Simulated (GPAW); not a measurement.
# Cost against accuracy in the optics of InP, part 2 of 2

Aim: to see which settings the spectrum of InP depends on, and what each costs.

GPAW 26.7.0; DFT, LDA, plane-wave PAW (GPAW data sets), scalar-relativistic, RPA, optical limit.

So far. Step 5 (Local-field cutoff, 130 eV): The conductivity's main peak above 1 eV stays at 2.56 eV and the centre of weight of the strongest loss peak stays at 14.6 eV, at about the same cost with the bands' step included (this step alone took 21 s, against 13 s).

## 8. Coarser mesh, 8×8×8

A change of the response mesh tests the sum over the zone.

This step: DFT, LDA, plane-wave PAW (GPAW data sets), scalar-relativistic, bands at fixed density (GPAW 26.7.0).

Contents of nscf.py:

```python
from ase.dft.bandgap import bandgap
from gpaw import GPAW, FermiDirac

calc = GPAW('gs.gpw').fixed_density(kpts={'size': (8, 8, 8), 'gamma': True}, nbands=39, convergence={'bands': 33},
                                    occupations=FermiDirac(0.05), txt='nscf.txt')
print('gap (eV)', bandgap(calc, output=None)[0])
print('direct gap (eV)', bandgap(calc, direct=True, output=None)[0])
print('top band over the Fermi level (eV)', min(calc.get_eigenvalues(kpt=k)[32] for k in range(len(calc.get_ibz_k_points()))) - calc.get_fermi_level())
calc.write('full.gpw', mode='all')
```

Launch:

```bash
> OMP_NUM_THREADS=1 python nscf.py
```

Numbers of over 12 decimals in the logs are rounded to 6 here.

What it wrote:

```text
Diagonalizing LCAO Hamiltonian
Converting LCAO to pw mode
convergence criteria:
- Maximum integral of absolute [eigenst]ate change: 4e-08 eV^2 / valence electron
maximum number of iterations: 150

SCF iterations
|iter     |      energy | eigst |  dens |
|iter:   1||             | +3.31 |       |
|iter:   2||             | +1.78 |       |
|iter:   3||             | +0.67 |       |
[...]
|iter:  14||             | -6.29 |       |
|iter:  15||             | -6.84 |       |
|iter:  16||             | -7.43c|       |
SCF steps: 16
  __  _  _
 | _ |_)|_||  |
 |__||  | ||/\| - 26.7.0

Versions:
  Python: 3.12.14
  ASE:    3.29.0
  Numpy:  2.5.5
  Scipy:  1.18.1
  Libxc:  7.0.0

Input parameters:
  mode=PW(ecut=400.0),
  convergence={'bands': 33},
  gpts=array([20, 20, 20]),
  kpts=MonkhorstPack(size=(8, 8, 8), gamma=True),
  maxiter=150,
  nbands=39,
  occupations=Occupations(name='fermi-dirac', width=0.05, fixmagmom=False),
  parallel={},
  xc=XC(name='LDA')

--- standard output ---
gap (eV) 0.0
direct gap (eV) 0.0
top band over the Fermi level (eV) 27.079258
```

The job ended after 16 s (1 thread of Intel Xeon Platinum 8488C (Sapphire Rapids), shared host; peak memory 0.16 GiB).

## 9. Dielectric function on the coarser mesh, 8×8×8

This step: DFT, LDA, plane-wave PAW (GPAW data sets), scalar-relativistic, RPA, optical limit (GPAW 26.7.0).

Contents of df.py:

```python
from gpaw.response.df import DielectricFunction

df = DielectricFunction('full.gpw', frequencies={'type': 'nonlinear', 'domega0': 0.03, 'omega2': 8},
                        ecut=50,
                        eta=0.1,
                        nbands=33,
                        rate=0.1,
                        txt='df.txt')
for direction in ['x']:
    df.get_dielectric_function(xc='RPA', direction=direction, filename=f'df_{direction}.csv')
```

Launch:

```bash
> OMP_NUM_THREADS=1 python df.py
```

What it wrote:

```text
Using integrator: PointIntegrator
NonLinearFrequencyDescriptor(from 0.000 to 49.845 eV, 465 points)
Nonperiodic BCs:  [False False False]
Using integrator: PointIntegrator
NonLinearFrequencyDescriptor(from 0.000 to 49.845 eV, 465 points)
Nonperiodic BCs:  [False False False]
Using integrator: PointIntegrator

Calculating chi0 body with:
    Ground state adapter containing:
    Number of spins: 1
    Number of kpoints: 512
    Number of irreducible kpoints: 29
    Number of completely occupied states: 6
    Number of partially occupied states: 10

[...]
Integral kind: spectral function wings

Calculating drude chi0 with:
    Number of frequency points:465
    Plasma frequency decay rate: 0.1 eV

    Ground state adapter containing:
    Number of spins: 1
    Number of kpoints: 512
    Number of irreducible kpoints: 29
    Number of completely occupied states: 6
    Number of partially occupied states: 10

Symmetries of q_c:
    Direct symmetries (Uq -> q): 48
    Indirect symmetries (TUq -> q): 0
In total 48 allowed symmetries.

29 groups of equivalent kpoints. 94.3359375% reduction.

Integral kind: intraband
Plasma frequency:
[[7.41-0.j 0.  -0.j 0.  +0.j]
 [0.  -0.j 7.41-0.j 0.  -0.j]
 [0.  +0.j 0.  -0.j 7.41-0.j]]
```

Elapsed: 4.7 s, on 1 thread; peak memory 0.23 GiB.

Read-outs, printed or worked out from the files:

```
centre of weight of the strongest loss peak in the window : 14.76 eV
```

The sum runs over mesh points 0.24 Å⁻¹ apart with no interpolation, so peaks are partly noise of the mesh, and the Drude plasma energy, a sum over the Fermi surface, isn't converged.

The Im ε has structure finer than the step of the table below, so its rows give means over 2 eV, whole bins alone (the curve runs from 0.305 to 19.9 eV). Peaks (eV: height): base run 2.5: 36.7; dielectric function on the coarser mesh, 8×8×8 1.6: 49.0, 2.3: 45.6.

The runs together. Im ε against photon energy; means over each step:

| photon energy (eV) | base run | dielectric function on the coarser mesh, 8×8×8 |
| --- | --- | --- |
| 2 | 23.0 | 28.0 |
| 4 | 7.94 | 6.76 |
| 6 | 3.72 | 3.36 |
| 8 | 1.98 | 2.09 |
| 10 | 1.02 | 0.968 |
| 12 | 0.605 | 0.604 |
| 14 | 0.324 | 0.312 |
| 16 | 0.297 | 0.302 |
| 18 | 0.385 | 0.393 |

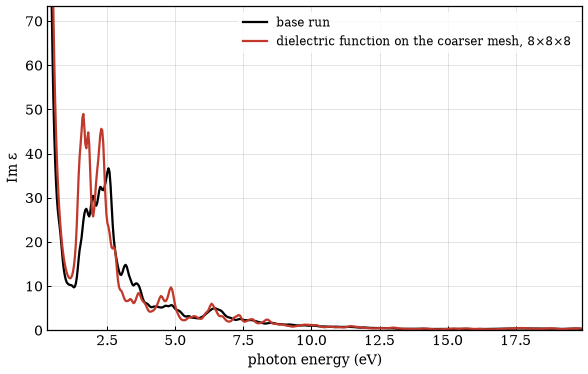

Im ε against photon energy.

The centre of weight of the strongest loss peak goes from 14.6 to 14.8 eV, in 23 % of the base run's time with the bands' step included (this step alone took 4.7 s, against 13 s).

## 10. Cost and result

Missteps, static runs and runs along another axis are left out of this table.

Times include the step that made the bands; memory is that of the last step alone.

Times are for 1 thread of Intel Xeon Platinum 8488C (Sapphire Rapids), shared host. The series side by side:

| no. | run | centre of weight of the strongest loss peak in the window (eV) | time | memory (GiB) |
| --- | --- | --- | --- | --- |
| 1 | dielectric function, RPA | 14.56 | 91 s | 0.24 |
| 2 | local-field cutoff, 130 eV | 14.59 | 98 s | 0.83 |
| 3 | broadening, 0.5 eV | 14.66 | 91 s | 0.24 |
| 4 | dielectric function on the coarser mesh, 8×8×8 (k not converged) | 14.76 | 21 s | 0.23 |

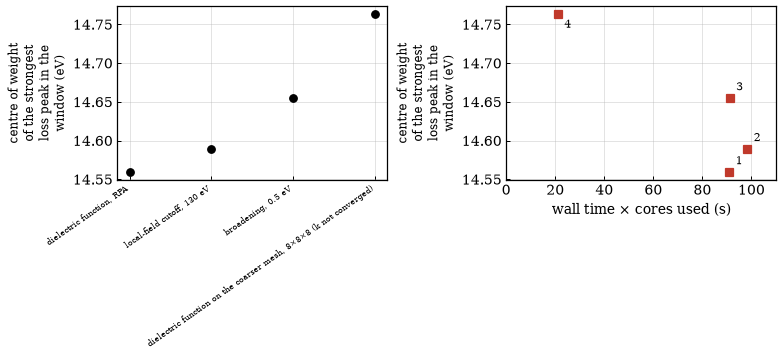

The series as plots; the last panel sets the first result against cost, with the runs numbered as in the table.

## 11. Results

| Property | Result |
| --- | --- |
| main peak of the optical conductivity above 1 eV, first axis | 2.56 eV |
| centre of weight of the strongest loss peak in the window, first axis | 14.6 eV |

**Reading.** The centre of weight of the loss peak, missteps apart, moves most in “dielectric function on the coarser mesh, 8×8×8” (+1 %). It changes by under 1 % in “broadening, 0.5 eV” and “local-field cutoff, 130 eV”. The carriers' damping of 0.1 eV is typed, not computed; it shapes the response at the lowest energies. Spin-orbit coupling is left out although heavy atoms are present. The sum runs over mesh points, so small or evenly spaced maxima can still be ripples of the mesh. GPAW's carrier term has the form −ωp²/(ω + i·rate)², which damps like twice the rate and fails at low energy, so the curves leave the lowest energies out.

[Machine, clock and banner lines and Python warnings are left out of the logs.]

[Logs are printed without paths, hosts, clocks, repeated set-up lines and the standing remarks that a program may print on its own settings, such as how far it seeks lower states.]

[Hosts, paths, dates, database ids (printed as entryN), source tags and the programs' standing remarks are cut or masked in the printed files.]
